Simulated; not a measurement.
Run report: AlCu, single-point calculation

The run: single-point calculation of AlCu (10 atoms in the cell). Method and program: DFT PBE, scalar-relativistic, plane waves, PAW, no spin polarisation.

The structure derives from an entry of the Crystallography Open Database. Figures and captions count atoms from 1; the log counts them from 0 in places.

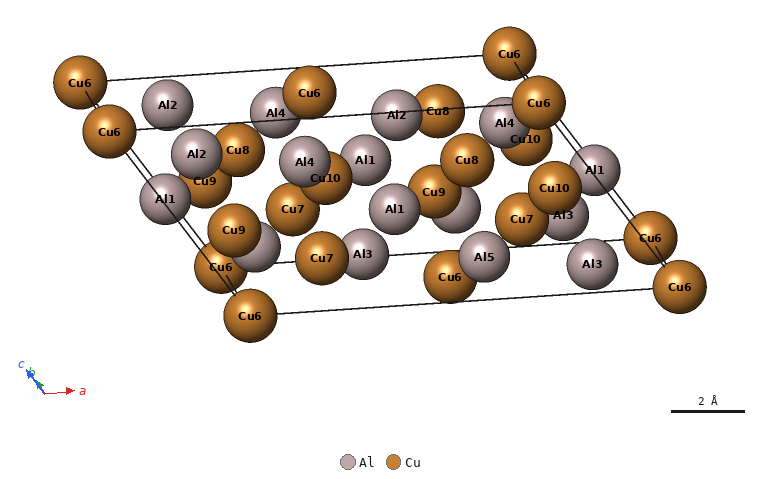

*The structure (spheres-only view of the cell 2 times as large as that of the calculation, set on its symmetry axes, seen at an oblique angle; atoms are numbered from 1 in the order of the input).*

### The input
```yaml
crystal:
  lattice:
    - [6.0326693261, -2.0525, 0.0]
    - [6.0326693261, 2.0525, 0.0]
    - [-3.9605040429, 0.0, 5.6660371475]
  atoms:
    - { symbol: Al, position: [0.5, 0.5, 0.5] }
    - { symbol: Al, position: [0.155, 0.155, 0.853] }
    - { symbol: Al, position: [0.845, 0.845, 0.147] }
    - { symbol: Al, position: [0.382, 0.382, 0.777] }
    - { symbol: Al, position: [0.618, 0.618, 0.223] }
    - { symbol: Cu, position: [0.0, 0.0, 0.0] }
    - { symbol: Cu, position: [0.256, 0.256, 0.272] }
    - { symbol: Cu, position: [0.744, 0.744, 0.728] }
    - { symbol: Cu, position: [0.109, 0.109, 0.446] }
    - { symbol: Cu, position: [0.891, 0.891, 0.554] }
basis:
  ecutwfc: 420
kpoints:
  mp_grid: { grid: [6, 6, 6] }
hamiltonian:
  xc: pbe
scf:
  occupations: { method: gaussian, width: 0.1 }
output:
  forces: true
  stress: true
  eigenvalues: true
```

Machine: 2 threads of Intel Xeon @ 2.50GHz (Skylake/Cascade Lake), 32 GiB of memory available, shared host.

Command:
```bash
dft run input.yaml --threads 2 --pin off --max-ram 5120MiB --backend cpu --events-out ev --progress --plain --runs-dir out
```

### What the program printed
```
Engine: dft, x86_64-unknown-linux-gnu
Pseudopotentials: kind: paw
Pseudopotential: Al, paw, valence charge 3, recommended cutoff 420 eV (normal), Al.paw
Pseudopotential: Cu, paw, valence charge 19, recommended cutoff 420 eV (normal), Cu.paw
Functional definition: PBE
  parameter kappa = 0.804
  parameter beta = 0.06672455060314922
  exchange = pbe_x(kappa = kappa, mu = beta*pi^2/3)
  correlation = pbe_c(beta = beta)
Crystal: 10 atoms, lattice volume = 140.314 Å³
Basis set: ecut = 420 eV, 2765 PW (Γ), exchange–correlation on 90×90×96 points (8 copies of the dense FFT grid, shifted against one another)
Bands: 66, of which v1, the nominal top of the filled ones, is band 55 counted from 1 (54 counted from 0)
Symmetry: 4 space group operations
Space group: C2/m (ITA 12), of the structure as read, at distance tolerance 5.2e-5 Å
k-points: 68 of 216
Non-local potential: Al, projectors of the file, l = 0: 2, l = 1: 2, l = 2: 1
Non-local potential: Cu, projectors of the file, l = 0: 3, l = 1: 2, l = 2: 3, l = 3: 1
PAW form: soft (Blöchl's): semilocal exchange-correlation on the pseudo side does not see the compensation charge
PAW one-centre angular grid: Al, 110 points (default); XC on 64 Gauss nodes
PAW one-centre angular grid: Cu, 590 points (default); XC on 64 Gauss nodes
Initial density: superposition of atomic densities (neutral atoms: chi_scale 0, normalization atom), corrected by the library's trained network
Initial wavefunctions: pseudopotential atomic-orbital guess
Functional: x = pbe(κ = 0.804, μ = 0.2195149727645171), c = pbe(β = 0.06672455060314922)
SCF iter   1: F=—  HF=-35815.510936 eV  |F-HF|=—  |Δ(HF+E_count)|=         —  Δρ=2.92e-3  dr2=9.51e-3  ethr=1.77e-3  ⟨swp⟩=6.9  Hψ=17998  notcnv=0  defer=49
preconditioner: auto → Kerker (q_TF=auto, 2.620 Å⁻¹)  [metal: Δε(μ)=0.002 eV  Ē_g=7.425 eV  σ=0.100 eV  W_gap=0.01  n_scr=46 (ndim 8)  ℏωp=26.2 eV  f_vac=0.000  D(μ)=2.41/eV (n_scr^D=10)]
SCF iter   2: F=—  HF=-35815.510634 eV  |F-HF|=—  |Δ(HF+E_count)|=   3.02e-4  Δρ=1.15e-3  dr2=2.48e-3  ethr=8.65e-6  ⟨swp⟩=2.0  Hψ=7228  notcnv=0  defer=63
SCF iter   3: F=—  HF=-35815.510461 eV  |F-HF|=—  |Δ(HF+E_count)|=   1.73e-4  Δρ=7.38e-4  dr2=1.27e-3  ethr=2.25e-6  ⟨swp⟩=2.5  Hψ=6882  notcnv=0  defer=63
SCF iter   4: F=—  HF=-35815.510287 eV  |F-HF|=—  |Δ(HF+E_count)|=   1.74e-4  Δρ=1.58e-4  dr2=1.32e-4  ethr=1.16e-6  ⟨swp⟩=2.3  Hψ=6236  notcnv=0  defer=63
SCF iter   5: F=—  HF=-35815.510262 eV  |F-HF|=—  |Δ(HF+E_count)|=   2.55e-5  Δρ=1.83e-4  dr2=3.61e-5  ethr=1.20e-7  ⟨swp⟩=2.0  Hψ=6427  notcnv=0  defer=63
SCF iter   6: F=—  HF=-35815.510250 eV  |F-HF|=—  |Δ(HF+E_count)|=   1.13e-5  Δρ=8.72e-5  dr2=8.04e-6  ethr=3.28e-8  ⟨swp⟩=2.0  Hψ=6296  notcnv=0  defer=63
SCF iter   7: F=—  HF=-35815.510249 eV  |F-HF|=—  |Δ(HF+E_count)|=   1.08e-6  Δρ=1.92e-5  dr2=5.39e-7  ethr=7.31e-9  ⟨swp⟩=2.0  Hψ=6148  notcnv=0  defer=63
SCF iter   8: F=-35815.510249 eV  HF=-35815.510249 eV  |F-HF|=5.60e-8  |Δ(HF+E_count)|=   4.63e-9  Δρ=5.22e-6  dr2=4.14e-8  ethr=9.09e-11  ⟨swp⟩=7.7  Hψ=19316  notcnv=0
SCF 1 converged in 8 iterations: F = -35815.510249 eV  dr2 = 4.14e-8
  greatest PAW one-centre occupation: 1.000 electrons in one spin orbital (limit 2), on the Cu atom at site 9 (counted from 0), in its partial waves of l = 0
```

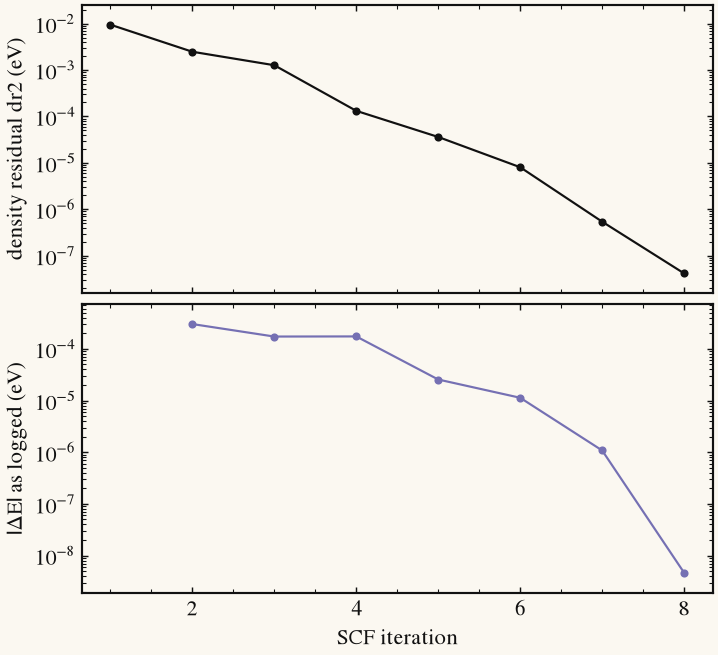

*Convergence of the self-consistent field: density residual dr2 and size of the energy change against the SCF iteration.*

The residual falls at every step.

```
SCF converged after 8 iterations
Free energy (F): -35815.510249 eV
Harris-Foulkes:  -35815.510249 eV  (|F-HF|=5.60e-8)
Internal energy: -35815.498062 eV  (E = F + TS)
E sigma→0 (E₀):  -35815.504155 eV
Entropy (-TS):   -0.012188 eV (-1.219 meV/atom)
Fermi energy:    11.998442 eV
--- Per-component energies (eV) ---
  E_band       = -2240.777803
  E_kinetic    = 1615.736985
  E_local      = -28289.216346  (includes V_loc(G=0)·N_el)
  E_nonlocal   = 1979.952105
  E_hartree    = 12714.767062
  E_xc         = -651.032981
  E_vxc        = -728.891867  (∫ρ·V_xc dr)
  E_paw        = -10634.838273  (= ΣΔE_a)
  E_vpaw       = -2247.901447  (= ΣTr[D̂ρ^β])
  E_aug_tail   = 0.001411  (compensation charges beyond the density's cutoff)
  E_ewald      = -12550.868025
  E_smearing   = -0.012188  (= −TS)
  E_closure    = -0.000000  (closes the sum)
  Σ components = -35815.510249   (vs F -35815.510249, Δ=0.00e0)
--- Forces (eV/Å), atoms counted from 1 ---
  atom   1  Al    -0.00000000     0.00000000     0.00000000
  atom   2  Al     0.13683029     0.00000000    -0.24440874
  atom   3  Al    -0.13683029    -0.00000000     0.24440874
  atom   4  Al    -0.05943194     0.00000000    -0.57875950
  atom   5  Al     0.05943194    -0.00000000     0.57875950
  atom   6  Cu     0.00000000     0.00000000     0.00000000
  atom   7  Cu     0.12220794    -0.00000000     0.28102242
  atom   8  Cu    -0.12220794     0.00000000    -0.28102242
  atom   9  Cu     0.05480240     0.00000000     0.06831657
  atom  10  Cu    -0.05480240     0.00000000    -0.06831657
  max |Σ_I F_I| component: 1.25e-16 eV/Å
--- Stress (GPa, compression-positive) ---
        0.372905       0.000000       1.346298
        0.000000       0.151787      -0.000000
        1.346298      -0.000000       1.641514
  P = ⅓ Tr σ = 0.7221 GPa (7.221 kbar)
--- Band table (eV; the first three rows and the last of 68) ---
  k-point 0: bands = ["-101.7463", "-101.7314", "-101.7312", "-101.5876", "-101.5875", "-59.1779", "-59.1245", "-59.1148", "-59.0845", "-59.0842", "-59.0699", "-59.0682", "-59.0665", "-59.0552", "-58.9696", "-58.9693", "-58.9508", "-58.9473", "-58.9265", "-58.9249", "1.1961", "5.1753", "5.2805", "5.6180", "5.6720", "6.4102", "6.5491", "7.0357", "7.1629", "7.2556", "7.3443", "7.5103", "7.5602", "7.5634", "7.6177", "7.8128", "7.8670", "7.9817", "8.0114", "8.0603", "8.1373", "8.2187", "8.3682", "8.4191", "8.5023", "8.5608", "8.7155", "8.7890", "9.1482", "9.2922", "9.3942", "9.7641", "11.5463", "11.7907", "12.7201", "13.1577", "13.2301", "14.0121", "14.0712", "14.0984", "15.0394", "15.6359", "18.0365", "18.0812", "18.1769", "18.4658"]
  k-point 1: bands = ["-101.7463", "-101.7314", "-101.7312", "-101.5876", "-101.5875", "-59.1779", "-59.1246", "-59.1147", "-59.0845", "-59.0842", "-59.0697", "-59.0682", "-59.0665", "-59.0553", "-58.9696", "-58.9693", "-58.9507", "-58.9475", "-58.9265", "-58.9250", "1.3255", "4.2635", "5.0802", "5.8485", "6.0075", "6.5285", "6.7963", "7.0662", "7.1147", "7.2977", "7.4490", "7.5033", "7.5596", "7.5641", "7.6584", "7.7259", "7.7659", "7.8843", "8.0597", "8.1971", "8.2158", "8.2265", "8.4120", "8.4932", "8.5286", "8.5912", "8.6883", "8.7566", "9.0848", "9.2776", "9.6019", "10.1932", "11.1845", "12.1435", "12.4668", "12.5040", "13.1227", "13.6610", "14.1523", "14.6984", "15.6451", "16.2441", "16.6880", "17.0906", "17.3486", "17.8384"]
  k-point 2: bands = ["-101.7463", "-101.7314", "-101.7311", "-101.5876", "-101.5875", "-59.1779", "-59.1249", "-59.1146", "-59.0845", "-59.0842", "-59.0694", "-59.0680", "-59.0666", "-59.0555", "-58.9696", "-58.9693", "-58.9505", "-58.9478", "-58.9264", "-58.9250", "1.7084", "3.2322", "4.8820", "5.5732", "6.4315", "6.8057", "6.9514", "7.1525", "7.1576", "7.4541", "7.4605", "7.4935", "7.5452", "7.5968", "7.6088", "7.6919", "7.7683", "7.8001", "8.1130", "8.1795", "8.2183", "8.4045", "8.4524", "8.5613", "8.6259", "8.6643", "8.6869", "8.7295", "8.9649", "9.2587", "10.6593", "10.9522", "11.0639", "11.3164", "11.6443", "12.9362", "13.3019", "13.6479", "14.0412", "14.6311", "15.2047", "15.6497", "15.8886", "16.5286", "17.0672", "17.7662"]
  k-point 67: bands = ["-101.7463", "-101.7313", "-101.7312", "-101.5876", "-101.5875", "-59.1779", "-59.1245", "-59.1148", "-59.0845", "-59.0842", "-59.0699", "-59.0681", "-59.0665", "-59.0552", "-58.9695", "-58.9695", "-58.9502", "-58.9479", "-58.9264", "-58.9250", "2.3006", "2.3971", "4.9292", "5.3265", "6.7164", "6.9480", "6.9611", "7.1271", "7.2236", "7.2765", "7.3466", "7.5879", "7.5949", "7.6412", "7.6808", "7.8289", "7.8877", "7.9911", "8.0194", "8.0405", "8.1546", "8.3403", "8.3523", "8.4223", "8.4437", "8.4875", "8.7942", "8.8032", "9.0309", "9.8975", "10.4356", "10.9437", "11.5859", "11.7955", "12.0734", "12.7424", "12.9034", "13.3553", "13.5273", "13.6116", "15.3269", "15.4824", "16.2034", "16.6650", "17.4746", "17.9686"]
```

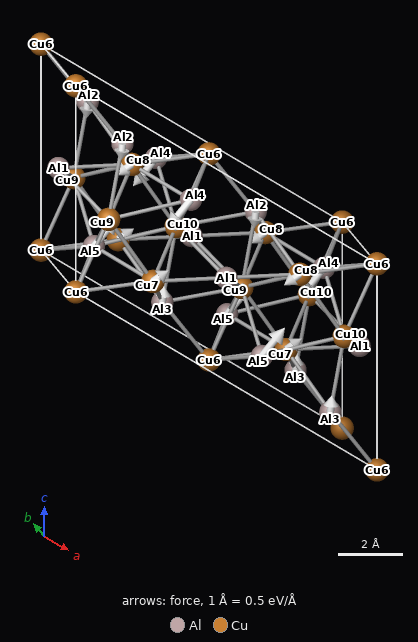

*Forces on the atoms as white arrows (ball-and-stick view of the cell 2 times as large as that of the calculation, set on its symmetry axes, seen slightly off an axis; atoms are numbered from 1 in the order of the input).*

The largest act on Al4, Al5 (0.58 eV/Å); Cu7, Cu8 (0.31 eV/Å); Al2, Al3 (0.28 eV/Å). The geometry is not a stationary point of this energy.

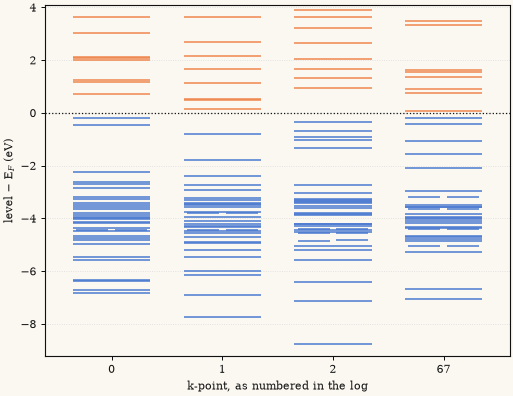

*Kohn–Sham levels near the Fermi level (dotted) at the few k-points that the log prints; levels within 0.02 eV of each other stand side by side.*

The system is metallic on the full mesh.

### Summary

| quantity | value |
| --- | --- |
| outcome | converged |
| space group (tolerance 0.01 Å) | C2/m (12) |
| electrons treated | 110 |
| free energy | −35815.5102 eV |
| Fermi energy | 11.998 eV |
| gap on the k-point mesh | none (metallic) |
| pressure | 0.72 GPa |
| largest force (length of the vector) | 0.582 eV/Å |
| wall time | 20 s (CPU time 33 s) |
| peak memory | 0.81 GiB |
